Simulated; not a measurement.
# GaBN (doublet): PBE, BLYP, r2SCAN, PBE0, B3LYP over vertical spin and charge gaps and displaced geometries, cc-pVDZ, part 2 of 3

Gaussian basis; cc-pVDZ, all electrons in the functionals.

### Step 15. r2SCAN, displaced geometry v2

Input file in.yaml:

```yaml
crystal:
  periodic: [false, false, false]
  atoms:
    - {symbol: B, position_ang: [0.084376, 0.005225, 1.872415]}
    - {symbol: Ga, position_ang: [-0.080498, 0.013599, -0.029809]}
    - {symbol: N, position_ang: [-0.003878, -0.018825, -1.842606]}
basis:
  gaussian: {orbitals: cc-pVDZ}
magnetization: {spin_polarized: true, initial_magnetization: 1}
hamiltonian: {xc: {name: r2SCAN}}
output: {forces: true}
```

Started as:

```bash
$ dft run in.yaml --threads 1 --pin off --events-out ev --progress --plain --max-ram 2393MiB
```

Log:

```text
Functional definition: r2SCAN
  name "r2SCAN"
  cite "Furness, Kaplan, Ning, Perdew & Sun, J. Phys. Chem. Lett. 11, 8208 (2020) doi:10.1021/acs.jpclett.0c02405"
  cite "Furness, Kaplan, Ning, Perdew & Sun, J. Phys. Chem. Lett. 11, 9248 (2020) doi:10.1021/acs.jpclett.0c03077"
  parent r2scan
  parameter k0 = 0.174
  parameter k1 = 0.065
  parameter a1 = 4.9479
  exchange = r2scan_x(k0 = k0, k1 = k1, a1 = a1)
  correlation = r2scan_c
730 factors; their error is unknown
mean field evaluation 1: about -54506.5107 eV, gradient 6.5e1 eV
mean field evaluation 2: about -54210.6329 eV, gradient 1.4e2 eV
mean field evaluation 4: about -54518.8344 eV, gradient 4.9e1 eV
mean field evaluation 8: about -54521.8723 eV, gradient 4.5e1 eV
mean field evaluation 16: about -54534.6187 eV, gradient 6.7e-6 eV
mean field evaluation 32: about -54534.2765 eV, gradient 3.9e-2 eV
mean field evaluation 64: about -54529.8162 eV, gradient 1.5e1 eV
mean field evaluation 96: about -54534.1712 eV, gradient 6.8e-1 eV
mean field evaluation 128: about -54533.7152 eV, gradient 5.9e-2 eV
mean field evaluation 160: about -54534.5485 eV, gradient 2.9e0 eV
mean field evaluation 192: about -54533.2196 eV, gradient 3.2e0 eV
mean field -54534.61870766 eV, -2004.1102726145 hartree, gradient 2.7e-5 eV, S^2 2.183748; 10 other end points of the search recorded, 0 dependent functions left out
the calculation of the forces begins
reference -54534.61872067 eV, -2004.1102730923 hartree; 22, 21 occupied and 33, 34 virtual orbitals, 730 factors
Total energy: -54534.61872067 eV, -2004.1102730923 hartree
Atom 0 at     0.084376     0.005225     1.872415 Å, force    -0.037469     0.010170     0.349080 eV/Å
Atom 1 at    -0.080498     0.013599    -0.029809 Å, force     0.115426    -0.025371    -0.512110 eV/Å
Atom 2 at    -0.003878    -0.018825    -1.842606 Å, force    -0.077957     0.015200     0.163030 eV/Å
Dipole moment:    -0.040694     0.010556     0.332879 e Å
```

Wall time 58 s (1 thread of Arm Neoverse V1, shared host).

From the report: ⟨S²⟩ of the determinant 2.184 (pure doublet: 0.75). The determinant of r2SCAN (⟨S²⟩ 2.18) is far from a pure spin state, so its energy mixes those of several spin states; that is harmless only where they are near-degenerate.

From charge 0, doublet: +0.011 eV.

### Step 16. PBE0, charge 0, doublet

Input file in.yaml:

```yaml
crystal:
  periodic: [false, false, false]
  atoms:
    - {symbol: B, position_ang: [0.000000, 0.000000, 1.877417]}
    - {symbol: Ga, position_ang: [0.000000, 0.000000, -0.036400]}
    - {symbol: N, position_ang: [0.000000, 0.000000, -1.841017]}
basis:
  gaussian: {orbitals: cc-pVDZ}
magnetization: {spin_polarized: true, initial_magnetization: 1}
hamiltonian: {xc: {name: PBE0}}
output: {forces: true, orbitals: {seedname: orbitals}}
```

The command is unchanged.

Log:

```text
Functional definition: PBE0
  name "PBE0"
  cite "Adamo & Barone, J. Chem. Phys. 110, 6158 (1999) doi:10.1063/1.478522"
  cite "Perdew, Burke & Ernzerhof, Phys. Rev. Lett. 77, 3865 (1996) doi:10.1103/PhysRevLett.77.3865"
  parent pbe
  parameter a = 0.25
  parameter kappa = 0.804
  parameter beta = 0.06672455060314922
  exchange = (1 - a)*pbe_x(kappa = kappa, mu = beta*pi^2/3) + a*exact_x
  correlation = pbe_c(beta = beta)
593 factors; integrals over basis functions are off by at most 9.5e-4 eV
mean field evaluation 1: about -54500.3923 eV, gradient 6.2e1 eV
mean field evaluation 2: about -54224.5459 eV, gradient 1.5e2 eV
mean field evaluation 4: about -54520.6066 eV, gradient 2.8e1 eV
mean field evaluation 8: about -54522.0784 eV, gradient 2.4e1 eV
mean field evaluation 16: about -54526.3073 eV, gradient 1.6e-1 eV
mean field evaluation 32: about -54525.9058 eV, gradient 2.3e-2 eV
mean field evaluation 64: about -54524.1335 eV, gradient 6.7e0 eV
mean field evaluation 96: about -54525.4116 eV, gradient 3.2e-1 eV
mean field evaluation 128: about -54525.3090 eV, gradient 1.8e0 eV
mean field -54526.30762133 eV, -2003.8048458251 hartree, gradient 1.2e-5 eV, S^2 2.275999; 10 other end points of the search recorded, 0 dependent functions left out
the calculation of the forces begins
reference -54526.30764669 eV, -2003.8048467572 hartree; 22, 21 occupied and 33, 34 virtual orbitals, 593 factors
Total energy: -54526.30764669 eV, -2003.8048467572 hartree
Atom 0 at     0.000000     0.000000     1.877417 Å, force     0.000000    -0.000000     0.120934 eV/Å
Atom 1 at     0.000000     0.000000    -0.036400 Å, force    -0.000000     0.000000     0.142158 eV/Å
Atom 2 at     0.000000     0.000000    -1.841017 Å, force     0.000000    -0.000000    -0.263091 eV/Å
Dipole moment:    -0.000000     0.000000     0.264385 e Å
```

Run time: 17 s. Hardware: 1 thread of Arm Neoverse V1, shared host.

From the report: ⟨S²⟩ of the determinant 2.276 (pure doublet: 0.75). The determinant of PBE0 (⟨S²⟩ 2.28) is far from a pure spin state, so its energy mixes those of several spin states; that is harmless only where they are near-degenerate.

### Step 17. PBE0, charge 0, quartet

Edit in.yaml of step 16 so:

```diff
@@ -8,3 +8,3 @@
   gaussian: {orbitals: cc-pVDZ}
-magnetization: {spin_polarized: true, initial_magnetization: 1}
+magnetization: {spin_polarized: true, initial_magnetization: 3}
 hamiltonian: {xc: {name: PBE0}}
```

The command is unchanged.

Log:

```text
Functional definition: PBE0
  name "PBE0"
  cite "Adamo & Barone, J. Chem. Phys. 110, 6158 (1999) doi:10.1063/1.478522"
  cite "Perdew, Burke & Ernzerhof, Phys. Rev. Lett. 77, 3865 (1996) doi:10.1103/PhysRevLett.77.3865"
  parent pbe
  parameter a = 0.25
  parameter kappa = 0.804
  parameter beta = 0.06672455060314922
  exchange = (1 - a)*pbe_x(kappa = kappa, mu = beta*pi^2/3) + a*exact_x
  correlation = pbe_c(beta = beta)
593 factors; integrals over basis functions are off by at most 9.5e-4 eV
mean field evaluation 1: about -54519.2639 eV, gradient 3.3e1 eV
mean field evaluation 2: about -54416.5052 eV, gradient 1.0e2 eV
mean field evaluation 4: about -54524.6314 eV, gradient 1.0e1 eV
mean field evaluation 8: about -54525.5182 eV, gradient 3.2e-1 eV
mean field evaluation 16: about -54525.5248 eV, gradient 3.3e-3 eV
mean field evaluation 32: about -54525.1929 eV, gradient 4.0e0 eV
mean field evaluation 64: about -54525.7989 eV, gradient 2.3e-1 eV
mean field evaluation 96: about -54525.5698 eV, gradient 1.1e0 eV
mean field -54525.80554099 eV, -2003.7863947128 hartree, gradient 2.2e-5 eV, S^2 4.066773; 10 other end points of the search recorded, 0 dependent functions left out
the calculation of the forces begins
reference -54525.80556530 eV, -2003.7863956064 hartree; 23, 20 occupied and 32, 35 virtual orbitals, 593 factors
Total energy: -54525.80556530 eV, -2003.7863956064 hartree
Atom 0 at     0.000000     0.000000     1.877417 Å, force     0.000000    -0.000000     1.288613 eV/Å
Atom 1 at     0.000000     0.000000    -0.036400 Å, force    -0.000000     0.000000    -1.173162 eV/Å
Atom 2 at     0.000000     0.000000    -1.841017 Å, force     0.000000    -0.000000    -0.115451 eV/Å
Dipole moment:    -0.000000     0.000000     0.413182 e Å
```

Wall time 15 s (1 thread of Arm Neoverse V1, shared host).

From the report: ⟨S²⟩ of the determinant 4.067 (pure quartet: 3.75).

From charge 0, doublet: +0.502 eV.

The fields below are evaluated on a grid from the run's orbitals.

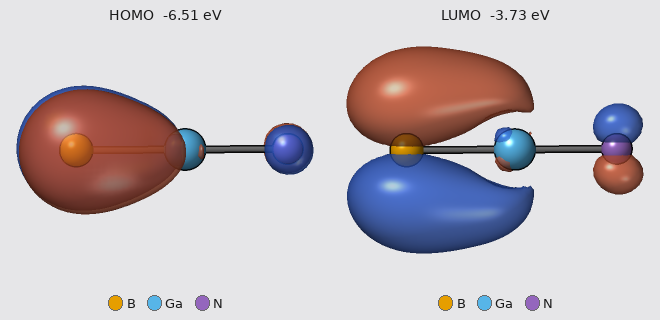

Frontier orbitals at PBE0/cc-pVDZ (alpha spin); each surface holds 70 % of the orbital's density, blue and red mark the sign.

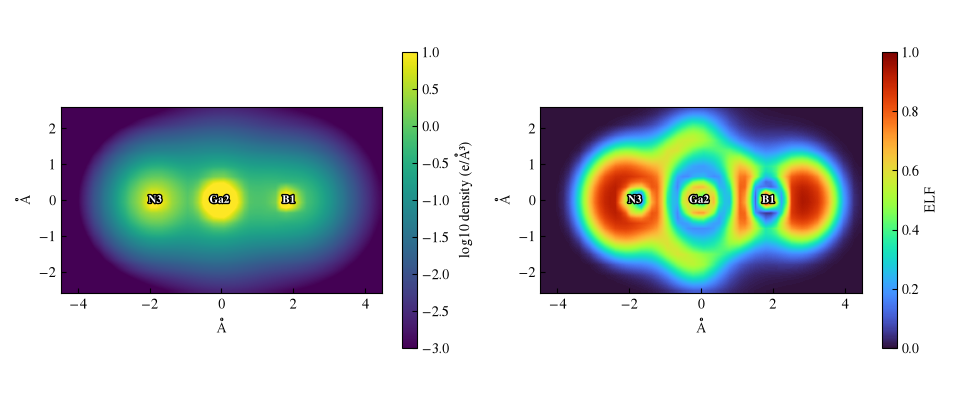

Density (left) and ELF (right) in a plane through or near 3 of the atoms.

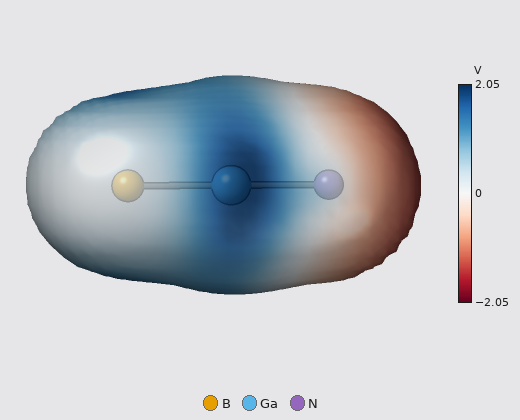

The potential that a unit positive charge feels on the 0.002 e/bohr³ surface, from -1.36 V near N3 to 2.05 V near Ga2.

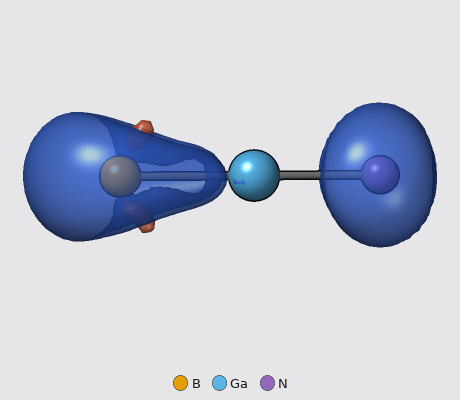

Spin density at ±0.06 e/Å³ (alpha excess blue, beta excess red).

### Step 18. PBE0, charge 1, singlet

Edit in.yaml of step 17 so:

```diff
@@ -8,4 +8,5 @@
   gaussian: {orbitals: cc-pVDZ}
-magnetization: {spin_polarized: true, initial_magnetization: 3}
+total_charge: 1
+magnetization: {spin_polarized: true, initial_magnetization: 0}
 hamiltonian: {xc: {name: PBE0}}
-output: {forces: true, orbitals: {seedname: orbitals}}
+output: {orbitals: {seedname: orbitals}}
```

The command is unchanged.

Log, cut to the lines that bear on the results:

```text
Functional definition: PBE0
  name "PBE0"
  cite "Adamo & Barone, J. Chem. Phys. 110, 6158 (1999) doi:10.1063/1.478522"
  cite "Perdew, Burke & Ernzerhof, Phys. Rev. Lett. 77, 3865 (1996) doi:10.1103/PhysRevLett.77.3865"
  parent pbe
[...]
593 factors; integrals over basis functions are off by at most 9.5e-4 eV
[...]
mean field -54517.62489187 eV, -2003.4857614028 hartree, gradient 1.5e-5 eV, S^2 1.873082; 11 other end points of the search recorded, 0 dependent functions left out
reference -54517.62491981 eV, -2003.4857624295 hartree; 21, 21 occupied and 34, 34 virtual orbitals, 593 factors
Total energy: -54517.62491981 eV, -2003.4857624295 hartree
```

Run time: 19 s. Hardware: 1 thread of Arm Neoverse V1, shared host.

From the report: ⟨S²⟩ of the determinant 1.873 (pure singlet: 0.00). The determinant of PBE0 (⟨S²⟩ 1.87) is far from a pure spin state, so its energy mixes those of several spin states; that is harmless only where they are near-degenerate.

From charge 0, doublet: +8.683 eV.

### Step 19. PBE0, charge 1, triplet

Edit in.yaml of step 18 so:

```diff
@@ -9,3 +9,3 @@
 total_charge: 1
-magnetization: {spin_polarized: true, initial_magnetization: 0}
+magnetization: {spin_polarized: true, initial_magnetization: 2}
 hamiltonian: {xc: {name: PBE0}}
```

The command is unchanged.

Log, cut to the lines that bear on the results:

```text
Functional definition: PBE0
  name "PBE0"
  cite "Adamo & Barone, J. Chem. Phys. 110, 6158 (1999) doi:10.1063/1.478522"
  cite "Perdew, Burke & Ernzerhof, Phys. Rev. Lett. 77, 3865 (1996) doi:10.1103/PhysRevLett.77.3865"
  parent pbe
[...]
593 factors; integrals over basis functions are off by at most 9.5e-4 eV
[...]
mean field -54517.43752333 eV, -2003.4788757358 hartree, gradient 1.4e-5 eV, S^2 2.774979; 15 other end points of the search recorded, 0 dependent functions left out
reference -54517.43755039 eV, -2003.4788767305 hartree; 22, 20 occupied and 33, 35 virtual orbitals, 593 factors
Total energy: -54517.43755039 eV, -2003.4788767305 hartree
```

Wall time 17 s (1 thread of Arm Neoverse V1, shared host).

From the report: ⟨S²⟩ of the determinant 2.775 (pure triplet: 2.00). The determinant of PBE0 (⟨S²⟩ 2.77) is far from a pure spin state, so its energy mixes those of several spin states; that is harmless only where they are near-degenerate.

From charge 0, doublet: +8.870 eV.

### Step 20. PBE0, displaced geometry v1

Input file in.yaml:

```yaml
crystal:
  periodic: [false, false, false]
  atoms:
    - {symbol: B, position_ang: [-0.015433, -0.009008, 1.899057]}
    - {symbol: Ga, position_ang: [-0.016266, -0.025151, -0.025913]}
    - {symbol: N, position_ang: [0.031698, 0.034159, -1.873144]}
basis:
  gaussian: {orbitals: cc-pVDZ}
magnetization: {spin_polarized: true, initial_magnetization: 1}
hamiltonian: {xc: {name: PBE0}}
output: {orbitals: {seedname: orbitals}}
```

Same command.

Log, cut to the lines that bear on the results:

```text
Functional definition: PBE0
  name "PBE0"
  cite "Adamo & Barone, J. Chem. Phys. 110, 6158 (1999) doi:10.1063/1.478522"
  cite "Perdew, Burke & Ernzerhof, Phys. Rev. Lett. 77, 3865 (1996) doi:10.1103/PhysRevLett.77.3865"
  parent pbe
[...]
593 factors; integrals over basis functions are off by at most 9.4e-4 eV
[...]
mean field -54526.30018873 eV, -2003.8045726822 hartree, gradient 1.9e-6 eV, S^2 2.331762; 13 other end points of the search recorded, 0 dependent functions left out
reference -54526.30021413 eV, -2003.8045736155 hartree; 22, 21 occupied and 33, 34 virtual orbitals, 593 factors
Total energy: -54526.30021413 eV, -2003.8045736155 hartree
```

It took 34 s on 1 thread of Arm Neoverse V1, shared host.

From the report: ⟨S²⟩ of the determinant 2.332 (pure doublet: 0.75). The determinant of PBE0 (⟨S²⟩ 2.33) is far from a pure spin state, so its energy mixes those of several spin states; that is harmless only where they are near-degenerate.

From charge 0, doublet: +0.007 eV.

### Step 21. PBE0, displaced geometry v2

Input file in.yaml:

```yaml
crystal:
  periodic: [false, false, false]
  atoms:
    - {symbol: B, position_ang: [0.084376, 0.005225, 1.872415]}
    - {symbol: Ga, position_ang: [-0.080498, 0.013599, -0.029809]}
    - {symbol: N, position_ang: [-0.003878, -0.018825, -1.842606]}
basis:
  gaussian: {orbitals: cc-pVDZ}
magnetization: {spin_polarized: true, initial_magnetization: 1}
hamiltonian: {xc: {name: PBE0}}
output: {forces: true, orbitals: {seedname: orbitals}}
```

The command is unchanged.

Log:

```text
Functional definition: PBE0
  name "PBE0"
  cite "Adamo & Barone, J. Chem. Phys. 110, 6158 (1999) doi:10.1063/1.478522"
  cite "Perdew, Burke & Ernzerhof, Phys. Rev. Lett. 77, 3865 (1996) doi:10.1103/PhysRevLett.77.3865"
  parent pbe
  parameter a = 0.25
  parameter kappa = 0.804
  parameter beta = 0.06672455060314922
  exchange = (1 - a)*pbe_x(kappa = kappa, mu = beta*pi^2/3) + a*exact_x
  correlation = pbe_c(beta = beta)
593 factors; integrals over basis functions are off by at most 9.3e-4 eV
mean field evaluation 1: about -54500.2872 eV, gradient 6.2e1 eV
mean field evaluation 2: about -54225.3639 eV, gradient 1.5e2 eV
mean field evaluation 4: about -54520.2716 eV, gradient 2.9e1 eV
mean field evaluation 8: about -54522.4165 eV, gradient 2.2e1 eV
mean field evaluation 16: about -54525.9108 eV, gradient 1.6e0 eV
mean field evaluation 32: about -54522.9508 eV, gradient 2.2e1 eV
mean field evaluation 64: about -54519.4720 eV, gradient 1.5e1 eV
mean field evaluation 96: about -54526.2994 eV, gradient 9.9e-5 eV
mean field evaluation 128: about -54525.9477 eV, gradient 7.2e-1 eV
mean field evaluation 160: about -54525.4131 eV, gradient 3.0e0 eV
mean field evaluation 192: about -54525.9484 eV, gradient 1.1e-1 eV
mean field evaluation 224: about -54524.4033 eV, gradient 7.0e0 eV
mean field evaluation 256: about -54525.8500 eV, gradient 8.3e-1 eV
mean field -54526.29935137 eV, -2003.8045419096 hartree, gradient 9.6e-6 eV, S^2 2.290228; 14 other end points of the search recorded, 0 dependent functions left out
the calculation of the forces begins
reference -54526.29937657 eV, -2003.8045428357 hartree; 22, 21 occupied and 33, 34 virtual orbitals, 593 factors
Total energy: -54526.29937657 eV, -2003.8045428357 hartree
Atom 0 at     0.084376     0.005225     1.872415 Å, force    -0.054522     0.011674     0.212590 eV/Å
Atom 1 at    -0.080498     0.013599    -0.029809 Å, force     0.127714    -0.023486    -0.133243 eV/Å
Atom 2 at    -0.003878    -0.018825    -1.842606 Å, force    -0.073192     0.011812    -0.079347 eV/Å
Dipole moment:    -0.045439     0.010555     0.255274 e Å
```

Run time: 34 s. Hardware: 1 thread of Arm Neoverse V1, shared host.

From the report: ⟨S²⟩ of the determinant 2.290 (pure doublet: 0.75). The determinant of PBE0 (⟨S²⟩ 2.29) is far from a pure spin state, so its energy mixes those of several spin states; that is harmless only where they are near-degenerate.

From charge 0, doublet: +0.008 eV.

### Step 22. B3LYP, charge 0, doublet

Input file in.yaml:

```yaml
crystal:
  periodic: [false, false, false]
  atoms:
    - {symbol: B, position_ang: [0.000000, 0.000000, 1.877417]}
    - {symbol: Ga, position_ang: [0.000000, 0.000000, -0.036400]}
    - {symbol: N, position_ang: [0.000000, 0.000000, -1.841017]}
basis:
  gaussian: {orbitals: cc-pVDZ}
magnetization: {spin_polarized: true, initial_magnetization: 1}
hamiltonian: {xc: {name: B3LYP}}
```

Launched as before.

Log, cut to the lines that bear on the results:

```text
Functional definition: B3LYP
  name "B3LYP"
  cite "Stephens, Devlin, Chabalowski & Frisch, J. Phys. Chem. 98, 11623 (1994) doi:10.1021/j100096a001"
  cite "Becke, Phys. Rev. A 38, 3098 (1988) doi:10.1103/PhysRevA.38.3098"
  cite "Lee, Yang & Parr, Phys. Rev. B 37, 785 (1988) doi:10.1103/PhysRevB.37.785"
  cite "Vosko, Wilk & Nusair, Can. J. Phys. 58, 1200 (1980) doi:10.1139/p80-159"
[...]
593 factors; integrals over basis functions are off by at most 9.5e-4 eV
[...]
mean field -54537.18778888 eV, -2004.2046846076 hartree, gradient 4.0e-6 eV, S^2 2.113666; 13 other end points of the search recorded, 0 dependent functions left out
reference -54537.18798127 eV, -2004.2046916780 hartree; 22, 21 occupied and 33, 34 virtual orbitals, 593 factors
Total energy: -54537.18798127 eV, -2004.2046916780 hartree
```

Run time: 25 s. Hardware: 1 thread of Arm Neoverse V1, shared host.

From the report: ⟨S²⟩ of the determinant 2.114 (pure doublet: 0.75). The determinant of B3LYP (⟨S²⟩ 2.11) is far from a pure spin state, so its energy mixes those of several spin states; that is harmless only where they are near-degenerate.

### Step 23. B3LYP, charge 0, quartet

Edit in.yaml of step 22 so:

```diff
@@ -8,3 +8,3 @@
   gaussian: {orbitals: cc-pVDZ}
-magnetization: {spin_polarized: true, initial_magnetization: 1}
+magnetization: {spin_polarized: true, initial_magnetization: 3}
 hamiltonian: {xc: {name: B3LYP}}
```

The command is unchanged.

Log, cut to the lines that bear on the results:

```text
Functional definition: B3LYP
  name "B3LYP"
  cite "Stephens, Devlin, Chabalowski & Frisch, J. Phys. Chem. 98, 11623 (1994) doi:10.1021/j100096a001"
  cite "Becke, Phys. Rev. A 38, 3098 (1988) doi:10.1103/PhysRevA.38.3098"
  cite "Lee, Yang & Parr, Phys. Rev. B 37, 785 (1988) doi:10.1103/PhysRevB.37.785"
  cite "Vosko, Wilk & Nusair, Can. J. Phys. 58, 1200 (1980) doi:10.1139/p80-159"
[...]
593 factors; integrals over basis functions are off by at most 9.5e-4 eV
[...]
mean field -54536.78308446 eV, -2004.1898119945 hartree, gradient 1.7e-5 eV, S^2 3.964467; 4 other end points of the search recorded, 0 dependent functions left out
reference -54536.78327807 eV, -2004.1898191098 hartree; 23, 20 occupied and 32, 35 virtual orbitals, 593 factors
Total energy: -54536.78327807 eV, -2004.1898191098 hartree
```

Run time: 3.8 s. Hardware: 1 thread of Arm Neoverse V1, shared host.

From the report: ⟨S²⟩ of the determinant 3.964 (pure quartet: 3.75).

From charge 0, doublet: +0.405 eV.

### Step 24. B3LYP, charge 1, singlet

Edit in.yaml of step 23 so:

```diff
@@ -8,3 +8,4 @@
   gaussian: {orbitals: cc-pVDZ}
-magnetization: {spin_polarized: true, initial_magnetization: 3}
+total_charge: 1
+magnetization: {spin_polarized: true, initial_magnetization: 0}
 hamiltonian: {xc: {name: B3LYP}}
```

Launched as before.

Log, cut to the lines that bear on the results:

```text
Functional definition: B3LYP
  name "B3LYP"
  cite "Stephens, Devlin, Chabalowski & Frisch, J. Phys. Chem. 98, 11623 (1994) doi:10.1021/j100096a001"
  cite "Becke, Phys. Rev. A 38, 3098 (1988) doi:10.1103/PhysRevA.38.3098"
  cite "Lee, Yang & Parr, Phys. Rev. B 37, 785 (1988) doi:10.1103/PhysRevB.37.785"
  cite "Vosko, Wilk & Nusair, Can. J. Phys. 58, 1200 (1980) doi:10.1139/p80-159"
[...]
593 factors; integrals over basis functions are off by at most 9.5e-4 eV
[...]
mean field -54528.48565458 eV, -2003.8848870706 hartree, gradient 2.0e-5 eV, S^2 1.809349; 7 other end points of the search recorded, 0 dependent functions left out
reference -54528.48585978 eV, -2003.8848946117 hartree; 21, 21 occupied and 34, 34 virtual orbitals, 593 factors
Total energy: -54528.48585978 eV, -2003.8848946117 hartree
```

It took 13 s on 1 thread of Arm Neoverse V1, shared host.

From the report: ⟨S²⟩ of the determinant 1.809 (pure singlet: 0.00). The determinant of B3LYP (⟨S²⟩ 1.81) is far from a pure spin state, so its energy mixes those of several spin states; that is harmless only where they are near-degenerate.

From charge 0, doublet: +8.702 eV.

### Step 25. B3LYP, charge 1, triplet

Edit in.yaml of step 24 so:

```diff
@@ -9,3 +9,3 @@
 total_charge: 1
-magnetization: {spin_polarized: true, initial_magnetization: 0}
+magnetization: {spin_polarized: true, initial_magnetization: 2}
 hamiltonian: {xc: {name: B3LYP}}
```

The command is unchanged.

Log, cut to the lines that bear on the results:

```text
Functional definition: B3LYP
  name "B3LYP"
  cite "Stephens, Devlin, Chabalowski & Frisch, J. Phys. Chem. 98, 11623 (1994) doi:10.1021/j100096a001"
  cite "Becke, Phys. Rev. A 38, 3098 (1988) doi:10.1103/PhysRevA.38.3098"
  cite "Lee, Yang & Parr, Phys. Rev. B 37, 785 (1988) doi:10.1103/PhysRevB.37.785"
  cite "Vosko, Wilk & Nusair, Can. J. Phys. 58, 1200 (1980) doi:10.1139/p80-159"
[...]
593 factors; integrals over basis functions are off by at most 9.5e-4 eV
[...]
mean field -54528.38940718 eV, -2003.8813500439 hartree, gradient 1.5e-5 eV, S^2 2.699045; 18 other end points of the search recorded, 0 dependent functions left out
reference -54528.38961361 eV, -2003.8813576300 hartree; 22, 20 occupied and 33, 35 virtual orbitals, 593 factors
Total energy: -54528.38961361 eV, -2003.8813576300 hartree
```

Run time: 17 s. Hardware: 1 thread of Arm Neoverse V1, shared host.

From the report: ⟨S²⟩ of the determinant 2.699 (pure triplet: 2.00). The determinant of B3LYP (⟨S²⟩ 2.70) is far from a pure spin state, so its energy mixes those of several spin states; that is harmless only where they are near-degenerate.

From charge 0, doublet: +8.798 eV.

(Continued in part 3 of 3.)
